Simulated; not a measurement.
# C2H5F3GeO: a spread of methods and bases, part 2 of 2

Gaussian basis; the settings change from run to run.

## (7) PBE-QIDH/def2-mTZVPP

Set apart from the defaults: charge -1, multiplicity 2, atoms shaken by 0.15 Å, density fitting with cc-pVTZ-jkfit, high accuracy.

File in.yaml:

```yaml
crystal:
  periodic: [false, false, false]
  atoms:
    - {symbol: C, position_ang: [1.377537, 0.204249, 1.581360]}
    - {symbol: C, position_ang: [0.272437, 0.033745, 0.572914]}
    - {symbol: O, position_ang: [0.364867, -0.497059, -0.296814]}
    - {symbol: Ge, position_ang: [-0.780273, -0.411661, -2.027711]}
    - {symbol: F, position_ang: [-0.991449, 1.102864, -2.594642]}
    - {symbol: F, position_ang: [-2.362066, -1.199311, -1.441436]}
    - {symbol: F, position_ang: [-0.150847, -1.520813, -2.890851]}
    - {symbol: H, position_ang: [1.124450, 0.696427, 2.644593]}
    - {symbol: H, position_ang: [1.192151, -0.876432, 1.734625]}
    - {symbol: H, position_ang: [2.031653, 0.718024, 1.351796]}
    - {symbol: H, position_ang: [0.032062, 1.395210, 0.592794]}
    - {symbol: H, position_ang: [-0.907254, 0.022273, 1.312087]}
basis:
  gaussian: {orbitals: def2-mTZVPP, fitting: {mean_field: cc-pVTZ-jkfit}}
total_charge: -1
magnetization: {spin_polarized: true, initial_magnetization: 1}
hamiltonian: {xc: {name: PBE-QIDH}}
accuracy: high
output: {forces: true}
```

Run with:

```sh
$ dft run in.yaml --threads 4 --pin off --events-out ev --progress --plain --max-ram 11315MiB
```

Standard output, shortened:

```text
Functional definition: PBE-QIDH
  name "PBE-QIDH"
  cite "Brémond, Sancho-García, Pérez-Jiménez & Adamo, J. Chem. Phys. 141, 031101 (2014) doi:10.1063/1.4890314"
  cite "Perdew, Burke & Ernzerhof, Phys. Rev. Lett. 77, 3865 (1996) doi:10.1103/PhysRevLett.77.3865"
[...]
831 factors; integrals over basis functions are off by at most 2.5e-1 eV
[...]
mean field -68823.08281528 eV, -2529.2016435005 hartree, gradient 4.9e-8 eV, S^2 0.754996; 0 other end points of the search recorded, 0 dependent functions left out
15 core orbitals not correlated: weight in the atoms' cores, before any rotation towards them, 1.000 or more for the frozen orbitals, at most 0.000 for the correlated occupied ones
reference -68823.08281644 eV, -2529.2016435433 hartree; 28, 27 occupied and 152, 153 virtual orbitals, 831 factors
second order -42.32885240 eV of doubles, -0.00000000 eV of singles
[...]
Atom 2 at     0.364867    -0.497059    -0.296814 Å, force     4.495634   -19.662562   -29.567355 eV/Å
Atom 3 at    -0.780273    -0.411661    -2.027711 Å, force    -4.042744     2.311336     9.207373 eV/Å
Atom 4 at    -0.991449     1.102864    -2.594642 Å, force    -1.048136     5.123395    -3.037609 eV/Å
Atom 5 at    -2.362066    -1.199311    -1.441436 Å, force     0.468291     0.188864    -0.714352 eV/Å
Atom 6 at    -0.150847    -1.520813    -2.890851 Å, force     3.940164    -7.223175    -6.228135 eV/Å
Atom 7 at     1.124450     0.696427     2.644593 Å, force    -0.522318    -1.058170    -2.508494 eV/Å
Atom 8 at     1.192151    -0.876432     1.734625 Å, force     3.231239    -0.101812     0.989224 eV/Å
Atom 9 at     2.031653     0.718024     1.351796 Å, force    12.597556     7.454976    -5.097902 eV/Å
Atom 10 at     0.032062     1.395210     0.592794 Å, force     0.051521    -1.194009    -1.458543 eV/Å
Atom 11 at    -0.907254     0.022273     1.312087 Å, force     2.296177    -1.122731    -1.106858 eV/Å
Dipole moment:     0.243538    -0.224473    -0.787519 e Å
```

Wall time 51 s (4 threads of Arm Neoverse V1, shared host); peak memory 1.1 GiB.

Largest force 41.075 eV/Å, ⟨S²⟩ 0.755.

## (8) BHLYP/def2-TZVP

Set apart from the defaults: D3(BJ) with three-body dispersion.

File in.yaml:

```yaml
crystal:
  periodic: [false, false, false]
  atoms:
    - {symbol: C, position_ang: [1.124018, 0.244559, 1.613636]}
    - {symbol: C, position_ang: [-0.026372, 0.351556, 0.649324]}
    - {symbol: O, position_ang: [0.301888, -0.418277, -0.517014]}
    - {symbol: Ge, position_ang: [-0.808588, -0.528493, -1.829886]}
    - {symbol: F, position_ang: [-1.162495, 0.989426, -2.523215]}
    - {symbol: F, position_ang: [-2.309002, -1.195924, -1.367661]}
    - {symbol: F, position_ang: [-0.136574, -1.516558, -3.034244]}
    - {symbol: H, position_ang: [0.907668, 0.820471, 2.516359]}
    - {symbol: H, position_ang: [1.291828, -0.795588, 1.897774]}
    - {symbol: H, position_ang: [2.039305, 0.634023, 1.164893]}
    - {symbol: H, position_ang: [-0.197905, 1.395251, 0.364736]}
    - {symbol: H, position_ang: [-0.946771, -0.035748, 1.099396]}
basis:
  gaussian: {orbitals: def2-TZVP}
hamiltonian: {xc: {name: BHLYP}, dispersion: d3bjatm}
output: {forces: true}
```

Same command.

Standard output, shortened:

```text
Functional definition: BHLYP
  name "BHLYP"
  cite "Becke, J. Chem. Phys. 98, 1372 (1993) doi:10.1063/1.464304"
  cite "Becke, Phys. Rev. A 38, 3098 (1988) doi:10.1103/PhysRevA.38.3098"
  cite "Lee, Yang & Parr, Phys. Rev. B 37, 785 (1988) doi:10.1103/PhysRevB.37.785"
[...]
1824 factors; their error is unknown
[...]
mean field -68874.90526651 eV, -2531.1060834567 hartree, gradient 2.9e-5 eV, S^2 0.000000; 0 other end points of the search recorded, 0 dependent functions left out
[...]
reference -68874.90544190 eV, -2531.1060899022 hartree; 42, 42 occupied and 222, 222 virtual orbitals, 1824 factors
Total energy: -68875.20744163 eV, -2531.1171881876 hartree
Atom 0 at     1.124018     0.244559     1.613636 Å, force     0.144525    -0.005089     0.137951 eV/Å
Atom 1 at    -0.026372     0.351556     0.649324 Å, force    -0.129833     0.087518     0.032051 eV/Å
Atom 2 at     0.301888    -0.418277    -0.517014 Å, force    -0.464113     0.138052    -0.189040 eV/Å
Atom 3 at    -0.808588    -0.528493    -1.829886 Å, force     0.030814    -0.051699    -0.070010 eV/Å
Atom 4 at    -1.162495     0.989426    -2.523215 Å, force     0.098666    -0.438654     0.208674 eV/Å
Atom 5 at    -2.309002    -1.195924    -1.367661 Å, force     0.434849     0.200377    -0.130188 eV/Å
Atom 6 at    -0.136574    -1.516558    -3.034244 Å, force    -0.210048     0.277128     0.316856 eV/Å
Atom 7 at     0.907668     0.820471     2.516359 Å, force     0.052148    -0.145270    -0.230548 eV/Å
Atom 8 at     1.291828    -0.795588     1.897774 Å, force    -0.048208     0.271560    -0.085048 eV/Å
Atom 9 at     2.039305     0.634023     1.164893 Å, force    -0.245859    -0.106223     0.108040 eV/Å
Atom 10 at    -0.197905     1.395251     0.364736 Å, force     0.057560    -0.325194     0.059500 eV/Å
Atom 11 at    -0.946771    -0.035748     1.099396 Å, force     0.279498     0.097495    -0.158238 eV/Å
Dipole moment:     0.150134     0.216983     0.570074 e Å
```

It took 8 s on 4 threads of Arm Neoverse V1, shared host; peak memory 0.94 GiB.

Largest force 0.520 eV/Å, dipole 3.02 D.

## (9) BLYP/6-31G

Options: a point charge of 2.00 e beside it, D4 dispersion.

Edit in.yaml of step 8 so:

```diff
@@ -16,4 +16,3 @@
 basis:
-  gaussian: {orbitals: def2-TZVP}
-hamiltonian: {xc: {name: BHLYP}, dispersion: d3bjatm}
-output: {forces: true}
+  gaussian: {orbitals: 6-31G, point_charges: [{charge: 2.00, position_ang: [6.542, -0.888, -0.260]}]}
+hamiltonian: {xc: {name: BLYP}, dispersion: d4}
```

The command is unchanged.

Standard output:

```text
Functional definition: BLYP
  name "BLYP"
  cite "Becke, Phys. Rev. A 38, 3098 (1988) doi:10.1103/PhysRevA.38.3098"
  cite "Lee, Yang & Parr, Phys. Rev. B 37, 785 (1988) doi:10.1103/PhysRevB.37.785"
  parameter beta = 0.0042
  parameter a = 0.04918
  parameter b = 0.132
  parameter c = 0.2533
  parameter d = 0.349
  exchange = b88_x(beta = beta)
  correlation = lyp_c(a = a, b = b, c = c, d = d)
1272 factors; their error is unknown
mean field evaluation 1: about -68847.7016 eV, gradient 8.7e1 eV
mean field evaluation 2: about -68807.1788 eV, gradient 1.7e2 eV
mean field evaluation 4: about -68861.5773 eV, gradient 1.2e1 eV
mean field evaluation 8: about -68861.7910 eV, gradient 1.0e-1 eV
mean field evaluation 16: about -68861.7223 eV, gradient 2.6e-4 eV
mean field -68861.72234426 eV, -2530.6216199997 hartree, gradient 3.3e-5 eV, S^2 0.000000; 0 other end points of the search recorded, 0 dependent functions left out
reference -68861.72270808 eV, -2530.6216333697 hartree; 42, 42 occupied and 51, 51 virtual orbitals, 1272 factors
Total energy: -68862.25425033 eV, -2530.6411671874 hartree
```

Wall time 1.2 s (4 threads of Arm Neoverse V1, shared host).

## (10) r2SCAN/aug-cc-pVDZ

Set apart from the defaults: density fitting with cc-pVTZ-jkfit.

Edit in.yaml of step 9 so:

```diff
@@ -16,3 +16,4 @@
 basis:
-  gaussian: {orbitals: 6-31G, point_charges: [{charge: 2.00, position_ang: [6.542, -0.888, -0.260]}]}
-hamiltonian: {xc: {name: BLYP}, dispersion: d4}
+  gaussian: {orbitals: aug-cc-pVDZ, fitting: {mean_field: cc-pVTZ-jkfit}}
+hamiltonian: {xc: {name: r2SCAN}}
+output: {forces: true}
```

Same command.

Standard output, shortened:

```text
Functional definition: r2SCAN
  name "r2SCAN"
  cite "Furness, Kaplan, Ning, Perdew & Sun, J. Phys. Chem. Lett. 11, 8208 (2020) doi:10.1021/acs.jpclett.0c02405"
  cite "Furness, Kaplan, Ning, Perdew & Sun, J. Phys. Chem. Lett. 11, 9248 (2020) doi:10.1021/acs.jpclett.0c03077"
  parent r2scan
[...]
831 factors; integrals over basis functions are off by at most 2.5e-1 eV
[...]
mean field -68869.85031512 eV, -2530.9203174196 hartree, gradient 6.2e-5 eV, S^2 0.000000; 0 other end points of the search recorded, 0 dependent functions left out
[...]
reference -68869.85034015 eV, -2530.9203183394 hartree; 42, 42 occupied and 177, 177 virtual orbitals, 831 factors
Total energy: -68869.85034015 eV, -2530.9203183394 hartree
Atom 0 at     1.124018     0.244559     1.613636 Å, force     0.028562    -0.030510    -0.030099 eV/Å
[...]
Atom 2 at     0.301888    -0.418277    -0.517014 Å, force     0.660988    -0.295507     0.087983 eV/Å
Atom 3 at    -0.808588    -0.528493    -1.829886 Å, force     0.025200     0.058940     0.137641 eV/Å
Atom 4 at    -1.162495     0.989426    -2.523215 Å, force    -0.160330     0.627273    -0.296596 eV/Å
Atom 5 at    -2.309002    -1.195924    -1.367661 Å, force    -0.632217    -0.273271     0.179214 eV/Å
Atom 6 at    -0.136574    -1.516558    -3.034244 Å, force     0.288970    -0.408949    -0.488621 eV/Å
Atom 7 at     0.907668     0.820471     2.516359 Å, force    -0.063956     0.120825     0.169925 eV/Å
Atom 8 at     1.291828    -0.795588     1.897774 Å, force     0.031214    -0.221676     0.065576 eV/Å
Atom 9 at     2.039305     0.634023     1.164893 Å, force     0.193773     0.089121    -0.094438 eV/Å
Atom 10 at    -0.197905     1.395251     0.364736 Å, force    -0.031400     0.229478    -0.080221 eV/Å
Atom 11 at    -0.946771    -0.035748     1.099396 Å, force    -0.203993    -0.102110     0.089160 eV/Å
Dipole moment:     0.161272     0.206819     0.561776 e Å
```

It took 8 s on 4 threads of Arm Neoverse V1, shared host; peak memory 0.38 GiB.

Largest force 0.729 eV/Å, dipole 2.98 D.

## (11) The runs in one table

| level | charge | multiplicity | geometry | functions | energy (eV) | time |
| --- | --- | --- | --- | --- | --- | --- |
| B97/6-31G* | 0 | 1 | relaxed | 135 | -68860.100 | 9.5 s |
| B3LYP/def2-SVP | 0 | 1 | relaxed | 141 | -68859.450 | 2.7 s |
| HF/aug-pcseg-2 | 0 | 1 | relaxed | 450 | -68777.800 | 8 s |
| PBEsol/pcseg-2 | 0 | 3 | relaxed | 293 | -68774.150 | 25 s |
| wB97M-V/def2-TZVPP | 1 | 2 | shaken | 304 | -68859.547 | 1.9 min |
| PBE-QIDH/def2-mTZVPP | -1 | 2 | shaken | 195 | -68837.192 | 51 s |
| BHLYP/def2-TZVP | 0 | 1 | relaxed | 264 | -68875.207 | 8 s |
| BLYP/6-31G | 0 | 1 | relaxed, point charge | 93 | -68862.254 | 1.2 s |
| r2SCAN/aug-cc-pVDZ | 0 | 1 | relaxed | 219 | -68869.850 | 8 s |

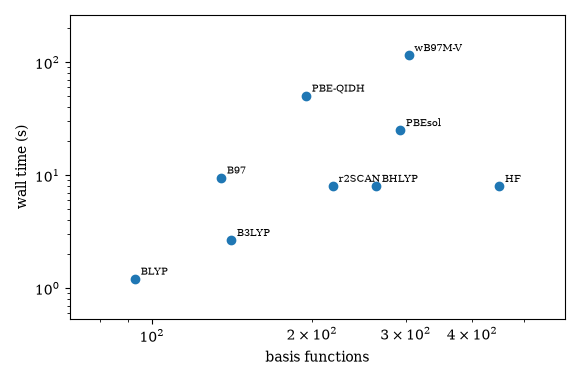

Wall time against the number of basis functions (shared host).

## (12) Outcome

This closing draws on all 2 parts.

| quantity | value |
| --- | --- |
| runs | 9 |
| quickest | BLYP/6-31G, 1.2 s |
| slowest | wB97M-V/def2-TZVPP, 1.9 min |
| spread of total energies, same state and geometry | 97.4 eV |
| dipole, same state and geometry | 2.85 to 3.02 D |

What this shows: wB97M-V/def2-TZVPP took 95 times as long as BLYP/6-31G. The jobs differ in tasks and options as well as level. Total energies at one charge and spin differ by 97 eV between levels, so only differences within one level mean anything. At the PBE0-D4/def2-TZVP geometry and in the same state, the sound runs without point charges leave forces up to 0.73 eV/Å (r2SCAN/aug-cc-pVDZ). At that geometry and state the dipole changes by 6 % between the lowest and highest value.
